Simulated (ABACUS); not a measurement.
# Band-structure run of HfO₂ (part 1 of 2)

System: HfO₂ (Fm-3m, 3 atoms in the cell).
Method: Kohn-Sham DFT of a periodic cell, LDA, GBRV ultrasoft 1.5 LDA, no spin polarisation (ABACUS 3.10.1).

The structure derives from an entry of the Crystallography Open Database. It belongs to a series of runs on one base structure; here: bands on the converged density.

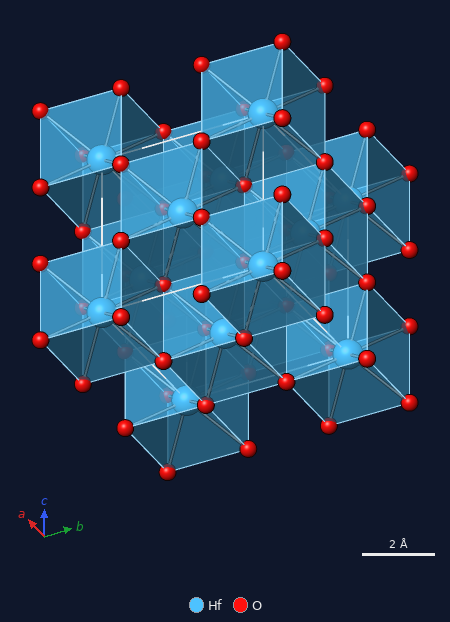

Fig. 1: The structure as given in the input (polyhedral view of the cell 4 times as large as that of the calculation, set on its symmetry axes, seen at an oblique angle; polyhedra are completed across the faces of the cell).

The input:
```
INPUT_PARAMETERS
suffix              HfO2
calculation         nscf
basis_type          pw
pseudo_dir          ./
symmetry            -1
dft_functional      pz
ecutwfc             40.0
pseudo_rcut         10
nspin               1
nbands              22
ks_solver           dav
smearing_method     fd
smearing_sigma      0.00367493
scf_thr             1e-08
scf_nmax            100
mixing_type         broyden
mixing_beta         0.7
ecutrho             320.0
init_chg            file
pw_diag_thr         1e-07
out_band            1
kpar                4
```

File STRU:
```
ATOMIC_SPECIES
Hf 178.4900 hf_lda_v1.uspp.F.UPF
O 15.9990 o_lda_v1.2.uspp.F.UPF

LATTICE_CONSTANT
1.8897261246

LATTICE_VECTORS
0.0000000000 2.5575000000 2.5575000000
2.5575000000 0.0000000000 2.5575000000
2.5575000000 2.5575000000 0.0000000000

ATOMIC_POSITIONS
Direct

Hf
0.0
1
0.0000000000 0.0000000000 0.0000000000 1 1 1

O
0.0
2
0.7500000000 0.7500000000 0.7500000000 1 1 1
0.2500000000 0.2500000000 0.2500000000 1 1 1
```

File KPT:
```
K_POINTS
12
Line
0.00000000 0.00000000 0.00000000 10 // G
0.50000000 0.00000000 0.50000000 10 // X
0.50000000 0.25000000 0.75000000 10 // W
0.37500000 0.37500000 0.75000000 10 // K
0.00000000 0.00000000 0.00000000 10 // G
0.50000000 0.50000000 0.50000000 10 // L
0.62500000 0.25000000 0.62500000 10 // U
0.50000000 0.25000000 0.75000000 10 // W
0.50000000 0.50000000 0.50000000 10 // L
0.37500000 0.37500000 0.75000000 1 // K
0.62500000 0.25000000 0.62500000 10 // U
0.50000000 0.00000000 0.50000000 1 // X
```

Hardware: 4 threads of Intel Xeon (Sapphire Rapids), 16 GiB of memory available, shared host.

Command:
```bash
OMP_NUM_THREADS=1 mpirun -np 4 abacus > log
```

What the program printed:
```
ABACUS v3.10.1

               Atomic-orbital Based Ab-initio Computation at UStc

 ------------------------------------------------------------------------------------

 READING GENERAL INFORMATION
                           global_out_dir = OUT.HfO2/
                           global_in_card = INPUT
                               pseudo_dir = ./
                              orbital_dir =
                                    DSIZE = 4
                                    GSIZE = 1

 READING UNITCELL INFORMATION
                                    ntype = 2
                  lattice constant (Bohr) = 1.88973
              lattice constant (Angstrom) = 1

 READING ATOM TYPE 1
                               atom label = Hf
                      L=0, number of zeta = 1
                      L=1, number of zeta = 1
                      L=2, number of zeta = 1
             number of atom for this type = 1

 READING ATOM TYPE 2
                               atom label = O
                      L=0, number of zeta = 1
                      L=1, number of zeta = 1
                      L=2, number of zeta = 1
             number of atom for this type = 2

                        TOTAL ATOM NUMBER = 3
DIRECT COORDINATES
    atom                   x                   y                   z     mag                  vx                  vy                  vz
taud_Hf1            0.0000000000        0.0000000000        0.0000000000  0.0000        0.0000000000        0.0000000000        0.0000000000
taud_O1            0.7500000000        0.7500000000        0.7500000000  0.0000        0.0000000000        0.0000000000        0.0000000000
taud_O2            0.2500000000        0.2500000000        0.2500000000  0.0000        0.0000000000        0.0000000000        0.0000000000

                          Volume (Bohr^3) = 225.774
                             Volume (A^3) = 33.4562

 Lattice vectors: (Cartesian coordinate: in unit of a_0)
                   +0             +2.5575             +2.5575
              +2.5575                  +0             +2.5575
              +2.5575             +2.5575                  +0
 Reciprocal vectors: (Cartesian coordinate: in unit of 2 pi/a_0)
            -0.195503           +0.195503           +0.195503
            +0.195503           -0.195503           +0.195503
            +0.195503           +0.195503           -0.195503
 The esolver type has been set to : ksdft_pw

                PAO radial cut off (Bohr) = 10

 Read in pseudopotential file is hf_lda_v1.uspp.F.UPF
                     pseudopotential type = US
          exchange-correlation functional = PZ
                 nonlocal core correction = 1
                        valence electrons = 12
                                     lmax = 3
                           number of zeta = 5
                     number of projectors = 8
                           L of projector = 0
                           L of projector = 0
                           L of projector = 0
                           L of projector = 1
                           L of projector = 1
                           L of projector = 2
                           L of projector = 2
                           L of projector = 3
                PAO radial cut off (Bohr) = 10

 Read in pseudopotential file is o_lda_v1.2.uspp.F.UPF
                     pseudopotential type = US
          exchange-correlation functional = PZ
                 nonlocal core correction = 1
                        valence electrons = 6
                                     lmax = 2
                           number of zeta = 2
                     number of projectors = 5
                           L of projector = 0
                           L of projector = 0
                           L of projector = 1
                           L of projector = 1
                           L of projector = 2
     initial pseudo atomic orbital number = 21

 SETUP THE ELECTRONS NUMBER
            electron number of element Hf = 12
      total electron number of element Hf = 12
             electron number of element O = 6
       total electron number of element O = 12
            AUTOSET number of electrons:  = 24
                           occupied bands = 12
                                   NBANDS = 22
                                   NLOCAL = 27

%%%%%%%%%%%%%%%%%%%%%%%%%%%%%%%%%%%%%%%%%%%%%%%%%%%%%%%%%%%%%%%%%%%%%%%%%%%%%%%%%%%%%%%%%%%%%%%%%%%%%%%%%%
 Warning: the number of valence electrons in pseudopotential > 4 for Hf: [Xe] 4f14 5d2 6s2
 Pseudopotentials with additional electrons can yield (more) accurate outcomes, but may be less efficient.
 If you're confident that your chosen pseudopotential is appropriate, you can safely ignore this warning.
%%%%%%%%%%%%%%%%%%%%%%%%%%%%%%%%%%%%%%%%%%%%%%%%%%%%%%%%%%%%%%%%%%%%%%%%%%%%%%%%%%%%%%%%%%%%%%%%%%%%%%%%%%

 SETUP THE PLANE WAVE BASIS
 energy cutoff for charge/potential (unit:Ry) = 160
            fft grid for charge/potential = [ 27, 27, 27 ]
                        fft grid division = [ 1, 1, 1 ]
        big fft grid for charge/potential = [ 40, 40, 40 ]
                                     nbxx = 64000
                                     nrxx = 19683

 SETUP PLANE WAVES FOR CHARGE/POTENTIAL
                    number of plane waves = 7727
                         number of sticks = 511

 PARALLEL PW FOR CHARGE/POTENTIAL
     PROC   COLUMNS(POT)             PW
        1            511           7727
 --------------- sum -------------------
        1            511           7727
                            number of |g| = 128
                                  max |g| = 14.3713
                                  min |g| = 0

 energy cutoff for dense charge/potential (unit:Ry) = 320
      fft grid for dense charge/potential = [ 40, 40, 40 ]
                                     nrxx = 64000

 SETUP PLANE WAVES FOR dense CHARGE/POTENTIAL
                    number of plane waves = 22075
                         number of sticks = 1039

 PARALLEL PW FOR dense CHARGE/POTENTIAL
     PROC   COLUMNS(POT)             PW
        1           1039          22075
 --------------- sum -------------------
        1           1039          22075
                            number of |g| = 255
                                  max |g| = 28.8955
                                  min |g| = 0

----------- Double Check Mixing Parameters Begin ------------
mixing_type: broyden
mixing_beta: 0.7
mixing_gg0: 1
mixing_gg0_min: 0.1
mixing_ndim: 8
----------- Double Check Mixing Parameters End ------------

 SETUP K-POINTS
                                    nspin = 1
                                   nkstot = 102
K-POINTS DIRECT COORDINATES
 KPOINTS    DIRECT_X    DIRECT_Y    DIRECT_Z  WEIGHT
       1  0.00000000  0.00000000  0.00000000  1.0000
       2  0.05000000  0.00000000  0.05000000  1.0000
       3  0.10000000  0.00000000  0.10000000  1.0000
       4  0.15000000  0.00000000  0.15000000  1.0000
       5  0.20000000  0.00000000  0.20000000  1.0000
       6  0.25000000  0.00000000  0.25000000  1.0000
       7  0.30000000  0.00000000  0.30000000  1.0000
       8  0.35000000  0.00000000  0.35000000  1.0000
       9  0.40000000  0.00000000  0.40000000  1.0000
      10  0.45000000  0.00000000  0.45000000  1.0000
      11  0.50000000  0.00000000  0.50000000  1.0000
      12  0.50000000  0.02500000  0.52500000  1.0000
      13  0.50000000  0.05000000  0.55000000  1.0000
      14  0.50000000  0.07500000  0.57500000  1.0000
      15  0.50000000  0.10000000  0.60000000  1.0000
      16  0.50000000  0.12500000  0.62500000  1.0000
      17  0.50000000  0.15000000  0.65000000  1.0000
      18  0.50000000  0.17500000  0.67500000  1.0000
      19  0.50000000  0.20000000  0.70000000  1.0000
      20  0.50000000  0.22500000  0.72500000  1.0000
      21  0.50000000  0.25000000  0.75000000  1.0000
      22  0.48750000  0.26250000  0.75000000  1.0000
      23  0.47500000  0.27500000  0.75000000  1.0000
      24  0.46250000  0.28750000  0.75000000  1.0000
      25  0.45000000  0.30000000  0.75000000  1.0000
      26  0.43750000  0.31250000  0.75000000  1.0000
      27  0.42500000  0.32500000  0.75000000  1.0000
      28  0.41250000  0.33750000  0.75000000  1.0000
      29  0.40000000  0.35000000  0.75000000  1.0000
      30  0.38750000  0.36250000  0.75000000  1.0000
[... 72 further k points ...]

           k-point number in this process = 26
       minimum distributed K point number = 25

[... K-POINTS CARTESIAN COORDINATES: 26 rows ...]

[... K-POINTS DIRECT COORDINATES: 26 rows ...]

 SETUP PLANE WAVES FOR WAVE FUNCTIONS
     energy cutoff for wavefunc (unit:Ry) = 40
              fft grid for wave functions = [ 27, 27, 27 ]
                    number of plane waves = 1363
                         number of sticks = 163

 PARALLEL PW FOR WAVE FUNCTIONS
     PROC   COLUMNS(POT)             PW
        1            163           1363
 --------------- sum -------------------
        1            163           1363

 SETUP NONLOCAL PSEUDOPOTENTIALS IN PLANE WAVE BASIS
 Hf non-local projectors:
 projector 1 L=0
 projector 2 L=0
 projector 3 L=0
 projector 4 L=1
 projector 5 L=1
 projector 6 L=2
 projector 7 L=2
 projector 8 L=3
 O non-local projectors:
 projector 1 L=0
 projector 2 L=0
 projector 3 L=1
 projector 4 L=1
 projector 5 L=2
      TOTAL NUMBER OF NONLOCAL PROJECTORS = 52

 Init Non-Local PseudoPotential table :
 Init Non-Local-Pseudopotential done.

                                     npwx = 982

 Make real space PAO into reciprocal space.
       max mesh points in Pseudopotential = 743
     dq(describe PAO in reciprocal space) = 0.01
                                    max q = 763
```

The ABACUS run behind this: 3 atoms in its input, one SCF iteration, on 4 MPI ranks of Intel Xeon Platinum 8488C (Sapphire Rapids).
